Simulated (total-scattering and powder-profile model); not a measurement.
# Thermal motion in the pair distribution function of SiO₂

SiO₂, tetragonal, space group P4/mcc (No. 124), a = 8.499 Å and c = 13.976 Å (computed by DFT). G(r) was computed for neutrons from the same positions with three strengths of thermal motion, and cut at Q = 35 Å⁻¹.

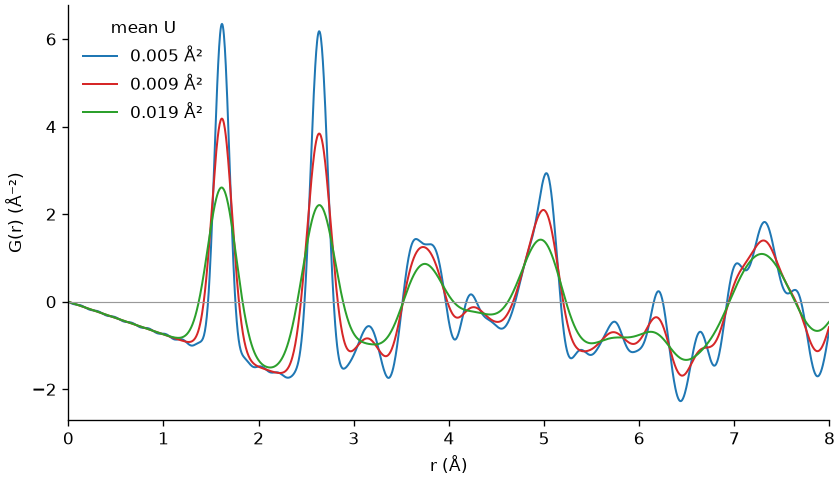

The highest peak shown, at 1.61 Å, sinks from 6.3 to 2.6 Å⁻² as the mean square displacement of the atoms (along one direction) goes from 0.005 to 0.019 Å². A pair's distance spreads by the displacements of both atoms, so its peak has the variance Uᵢ + Uⱼ; the number of pairs, and with it the area, stays. The model lets near neighbours move partly together, which keeps the first peaks sharper than the far ones. SiO₂ normally takes another structure (P3₁21).
